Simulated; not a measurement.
**Run report: AlN, geometry relaxation**

AlN (F-43m, 2 atoms in the cell), computed with DFT PBE, scalar-relativistic, plane waves, PAW, no spin polarisation.

The structure was made by swapping elements on the sites of another compound; it need not be a known phase. It belongs to a series of runs on one base structure; here: Ga -> Al, Sb -> N on all its sites, cell and atoms relaxed. Figures and captions count atoms from 1; the log counts them from 0 in places.

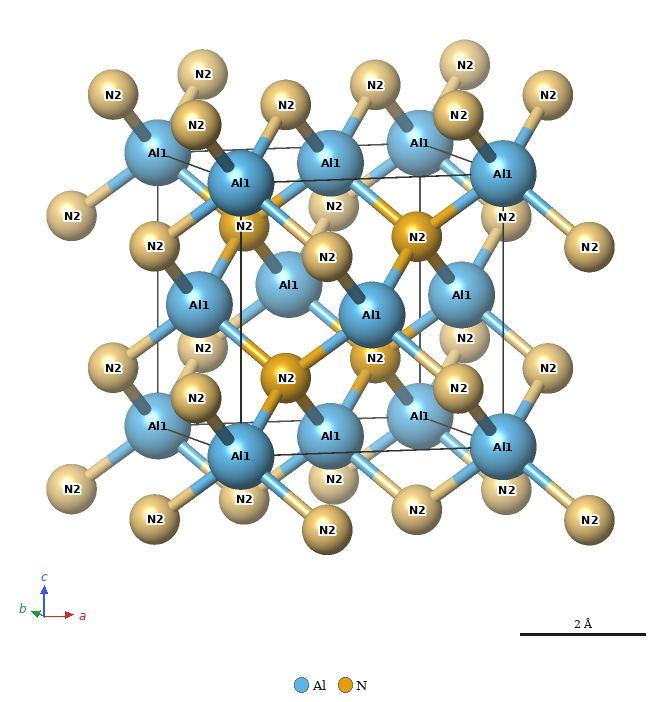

Fig. 1: The structure as given in the input (ball-and-stick view of the cell 4 times as large as that of the calculation, set on its symmetry axes, seen slightly off an axis; neighbours outside the cell are drawn fainter; atoms are numbered from 1 in the order of the input). Near neighbours in the crystal (not all of them lie inside the picture): Al has 4 N at 1.91 Å; N has 4 Al at 1.91 Å.

## Input file
```yaml
crystal:
  lattice:
    - [0.0, 2.2015426859, 2.2015426859]
    - [2.2015426859, 0.0, 2.2015426859]
    - [2.2015426859, 2.2015426859, 0.0]
  atoms:
    - { symbol: Al, position: [0.0, 0.0, 0.0] }
    - { symbol: "N", position: [0.75, 0.75, 0.75] }
basis:
  ecutwfc: 420
kpoints:
  mp_grid: { grid: [10, 10, 10] }
hamiltonian:
  xc: pbe
scf:
  occupations: { method: gaussian, width: 0.02 }
output:
  forces: true
  stress: true
  eigenvalues: true
relax:
  adjacent_minimum: "off"
  f_tol: 0.01
  max_steps: 60
  cell: { stress_tol: 0.1 }
```

Launched with:
```bash
dft run input.yaml --threads 1 --pin off --max-ram 2560MiB --backend cpu --events-out ev --progress --plain --runs-dir out
```

## Log
```
Engine: dft, aarch64-unknown-linux-gnu
Pseudopotentials: kind: paw
Pseudopotential: Al, paw, valence charge 3, recommended cutoff 420 eV (normal), Al.paw
Pseudopotential: N, paw, valence charge 5, recommended cutoff 420 eV (normal), N.paw
Functional definition: PBE
  parameter kappa = 0.804
  parameter beta = 0.06672455060314922
  exchange = pbe_x(kappa = kappa, mu = beta*pi^2/3)
  correlation = pbe_c(beta = beta)
Crystal: 2 atoms, lattice volume = 21.341 Å³
Basis set: ecut = 420 eV, 411 PW (Γ), exchange–correlation on 48×48×48 points (8 copies of the dense FFT grid, shifted against one another)
Bands: 8, of which v1, the nominal top of the filled ones, is band 4 counted from 1 (3 counted from 0)
Symmetry: 24 space group operations
Space group: F-43m (ITA 216), of the structure as read, at distance tolerance 2.8e-5 Å
k-points: 47 of 1000 (time reversal used)
Non-local potential: Al, projectors of the file, l = 0: 2, l = 1: 2, l = 2: 1
Non-local potential: N, projectors of the file, l = 0: 2, l = 1: 2, l = 2: 1
PAW form: soft (Blöchl's): semilocal exchange-correlation on the pseudo side does not see the compensation charge
PAW one-centre angular grid: Al, 110 points (default); XC on 64 Gauss nodes
PAW one-centre angular grid: N, 110 points (default); XC on 64 Gauss nodes
Initial density: superposition of atomic densities (neutral atoms: chi_scale 0, normalization atom), corrected by the library's trained network
Initial wavefunctions: pseudopotential atomic-orbital guess
Functional: x = pbe(κ = 0.804, μ = 0.2195149727645171), c = pbe(β = 0.06672455060314922)
SCF iter   1: F=—  HF=-924.210916 eV  |F-HF|=—  |Δ(HF+E_count)|=         —  Δρ=7.07e-4  dr2=3.75e-5  ethr=1.77e-3  ⟨swp⟩=4.9  Hψ=2782  notcnv=0
preconditioner: auto → none  [insulator: Δε(μ)=3.314 eV  Ē_g=15.172 eV  σ=0.020 eV  W_gap=1.00  n_scr=0 (ndim 8)  ℏωp=22.7 eV  f_vac=0.000  D(μ)=0.00/eV (n_scr^D=0)  ε∞_Penn≈3.2]
SCF iter   2: F=—  HF=-924.211064 eV  |F-HF|=—  |Δ(HF+E_count)|=   1.49e-4  Δρ=3.38e-4  dr2=8.65e-6  ethr=4.69e-7  ⟨swp⟩=2.6  Hψ=972  notcnv=0
SCF iter   3: F=—  HF=-924.211099 eV  |F-HF|=—  |Δ(HF+E_count)|=   3.48e-5  Δρ=1.77e-4  dr2=4.58e-6  ethr=1.08e-7  ⟨swp⟩=2.0  Hψ=564  notcnv=0
iter 4 did not close the SCF: its close was put off for the readings that it lacked (scf_convergence_deferred on its scf_iter line)
SCF iter   4: F=-924.211100 eV  HF=-924.211100 eV  |F-HF|=1.27e-7  |Δ(HF+E_count)|=   9.37e-7  Δρ=2.17e-5  dr2=3.01e-8  ethr=5.73e-8  ⟨swp⟩=2.5  Hψ=545  notcnv=0
iter 5 did not close the SCF: its close was put off for the readings that it lacked (scf_convergence_deferred on its scf_iter line)
SCF iter   5: F=-924.211100 eV  HF=-924.211100 eV  |F-HF|=1.91e-9  |Δ(HF+E_count)|=   1.32e-7  Δρ=3.30e-6  dr2=8.17e-10  ethr=3.76e-10  ⟨swp⟩=2.1  Hψ=543  notcnv=0
SCF iter   6: F=-924.211100 eV  HF=-924.211100 eV  |F-HF|=9.55e-12  |Δ(HF+E_count)|=   2.17e-9  Δρ=2.64e-7  dr2=6.30e-12  ethr=1.02e-11  ⟨swp⟩=1.0  Hψ=1128  notcnv=0
SCF 1 converged in 6 iterations: F = -924.211100 eV  dr2 = 6.30e-12
  greatest PAW one-centre occupation: 0.787 electrons in one spin orbital (limit 2), on the N atom at site 1 (counted from 0), in its partial waves of l = 0
relax step   1: F+E_penalty+E_count = -924.21110024 eV  Δ(F+E_penalty+E_count) = +0.000e0 eV  max|allowed force component| = 2.174e-16 eV/Å  Δτ_max = 0.0000 Å  P = +0.014 GPa  Ω = 21.341 Å³  (6 SCF iters, dr2 threshold 1.00e-7 eV, accepted)
Initial density: handed on by an earlier stage of this run
Initial wavefunctions: pseudopotential atomic-orbital guess (no wavefunctions were taken with the density)
iter 1 solved again at ethr=5.67e-8 eV; its pass at ethr=3.10e-3 eV (dr2=4.54e-6 eV) is discarded
SCF iter   1: F=—  HF=-924.211047 eV  |F-HF|=—  |Δ(HF+E_count)|=         —  Δρ=3.02e-6  dr2=6.66e-10  ethr=5.67e-8  ⟨swp⟩=3.0  Hψ=3827  notcnv=0
eigensolver tolerance schedule: the retry pair's looser diagonalisation over-reported the residual by 6809.99 of it (diagonalisation noise at 0.14 of the residual, at the tolerance the schedule requests for it); recorded, not acted on — ethr = c·dr2/N_el stays at c = 1.0e-1
preconditioner: auto → none  [insulator: Δε(μ)=3.312 eV  Ē_g=15.171 eV  σ=0.020 eV  W_gap=1.00  n_scr=0 (ndim 8)  ℏωp=22.7 eV  f_vac=0.000  D(μ)=0.00/eV (n_scr^D=0)  ε∞_Penn≈3.2]
SCF iter   2: F=—  HF=-924.211100 eV  |F-HF|=—  |Δ(HF+E_count)|=   5.34e-5  Δρ=1.44e-6  dr2=1.46e-10  ethr=8.33e-12  ⟨swp⟩=3.5  Hψ=722  notcnv=0
SCF iter   3: F=-924.211100 eV  HF=-924.211100 eV  |F-HF|=4.37e-11  |Δ(HF+E_count)|=  4.97e-11  Δρ=9.35e-7  dr2=5.95e-11  ethr=1.00e-12  ⟨swp⟩=3.3  Hψ=1102  notcnv=0
SCF 2 converged in 3 iterations: F = -924.211100 eV  dr2 = 5.95e-11
relax step   2: F+E_penalty+E_count = -924.21110024 eV  Δ(F+E_penalty+E_count) = +2.728e-12 eV  max|allowed force component| = 2.035e-16 eV/Å  Δτ_max = 0.0000 Å  P = +0.014 GPa  Ω = 21.341 Å³  stress off target by 1.45e-2 GPa  SCF on the basis re-selected at this cell (its energy is not comparable with the rows above)  (3 SCF iters)
```

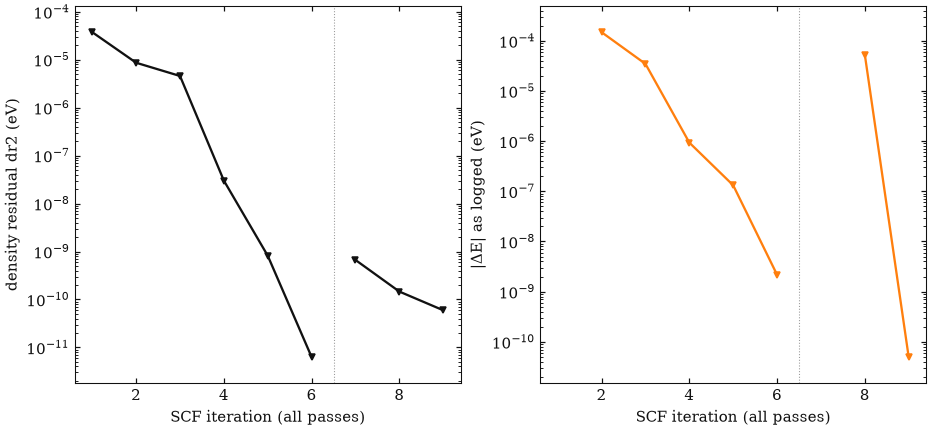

Fig. 2: Convergence of the self-consistent field: density residual dr2 and size of the energy change against the SCF iteration. The dotted lines part the SCF passes of the relaxation: geometry steps, rejected trials and re-solves on a re-selected basis. The passes take 6 and 3 iterations.

```
basis re-selected at this cell: Δ(F+E_penalty+E_count) = +2.728e-12 eV, ΔP = +0.000 GPa vs the last step (what re-selecting the basis moved, of the pressure what is left beyond the Pulay correction that the steps carried, after the strain that the cell walked since its last selection, with what the two solves' SCF thresholds leave and, on support functions, any second-order correction that the steps lacked; it is no measure of the basis error at this ecutwfc). This SCF's stress stands 1.45e-2 GPa from its target on what of the cell is left free (relax.cell.stress_tol is 1.00e-1 GPa) and its largest allowed force component is 2.04e-16 eV/Å (relax.f_tol is 1.00e-2 eV/Å): within both
SCF converged after 3 iterations
Free energy (F): -924.211100 eV
Harris-Foulkes:  -924.211100 eV  (|F-HF|=4.37e-11)
Internal energy: -924.211100 eV  (E = F + TS)
E sigma→0 (E₀):  -924.211100 eV
Fermi energy:    8.378399 eV
--- Per-component energies (eV) ---
  E_band       = 13.742951
  E_kinetic    = 158.450848
  E_local      = -224.992995  (includes V_loc(G=0)·N_el)
  E_nonlocal   = 55.303433
  E_hartree    = 77.845466
  E_xc         = -101.544270
  E_vxc        = -107.580502  (∫ρ·V_xc dr)
  E_paw        = -595.034436  (= ΣΔE_a)
  E_vpaw       = -23.128856  (= ΣTr[D̂ρ^β])
  E_aug_tail   = 0.000097  (compensation charges beyond the density's cutoff)
  E_ewald      = -294.239243
  E_smearing   = -0.000000  (= −TS)
  E_closure    = 0.000000  (closes the sum)
  Σ components = -924.211100   (vs F -924.211100, Δ=0.00e0)
--- Forces (eV/Å), atoms counted from 1 ---
  atom   1  Al    -0.00000000     0.00000000     0.00000000
  atom   2  N      0.00000000    -0.00000000     0.00000000
  max |Σ_I F_I| component: 1.85e-16 eV/Å
--- Stress (GPa, compression-positive) ---
        0.014493      -0.000000      -0.000000
       -0.000000       0.014493       0.000000
       -0.000000       0.000000       0.014493
  P = ⅓ Tr σ = 0.0145 GPa (0.145 kbar)
--- Band table (eV; the first three rows and the last of 47) ---
  k-point 0: bands = ["-8.1086", "6.7223", "6.7223", "6.7223", "10.6985", "19.0677", "19.0677", "19.0677"]
  k-point 1: bands = ["-7.9666", "5.9112", "6.6713", "6.6713", "11.3673", "18.6787", "19.1971", "19.1971"]
  k-point 2: bands = ["-7.5629", "4.3294", "6.5441", "6.5441", "12.4954", "17.8821", "19.1378", "19.1378"]
  k-point 46: bands = ["-5.4757", "2.7057", "3.6899", "4.1588", "12.3901", "17.4072", "18.8647", "19.0586"]
--- Relaxed structure (1 steps of the walk, 1 accepted, 1 SCFs on fresh bases) ---
  F+E_penalty+E_count = -924.21110024 eV   max|allowed force component| = 2.035e-16 eV/Å   (the final SCF, on the basis selected at the relaxed cell)
  cell:  # Å, volume = 21.3408 Å³
    - [0.0, 2.2015426859, 2.2015426859]
    - [2.2015426859, 0.0, 2.2015426859]
    - [2.2015426859, 2.2015426859, 0.0]
  atoms:
    - { symbol: Al, position: [0.0, 0.0, 0.0] }
    - { symbol: N, position: [0.75, 0.75, 0.75] }
```

## Trajectory as extended XYZ (Å, eV, eV/Å), 2 frames, from step=1 to step=2
```
2
Lattice="0.0000 2.2015 2.2015 2.2015 0.0000 2.2015 2.2015 2.2015 0.0000" Properties=species:S:1:pos:R:3:forces:R:3 step=1 energy=-924.21110 pressure_GPa=0.01
Al    0.0000    0.0000    0.0000    0.0000   0.0000   0.0000
N     3.3023    3.3023    3.3023    0.0000   0.0000   0.0000
2
Lattice="0.0000 2.2015 2.2015 2.2015 0.0000 2.2015 2.2015 2.2015 0.0000" Properties=species:S:1:pos:R:3:forces:R:3 step=2 energy=-924.21110 pressure_GPa=0.01
Al    0.0000    0.0000    0.0000    0.0000   0.0000   0.0000
N     3.3023    3.3023    3.3023    0.0000   0.0000   0.0000
```

## Results in brief

- outcome: converged
- space group (tolerance 0.01 Å): F-43m (216)
- electrons treated: 8
- free energy: −924.2111 eV
- Fermi energy: 8.378 eV
- gap on the k-point mesh: 3.31 eV
- pressure: 0.01 GPa
- final volume: 21.34 Å³
- largest force (length of the vector) at the end: under 0.001 eV/Å
- final cell: a = 3.113 Å, b = 3.113 Å, c = 3.113 Å, α = 60.00°, β = 60.00°, γ = 60.00°
- hardware: 1 thread of Arm Neoverse V2, 112 GiB of memory available, shared host
- wall time: 2.1 s
- peak memory: 0.27 GiB
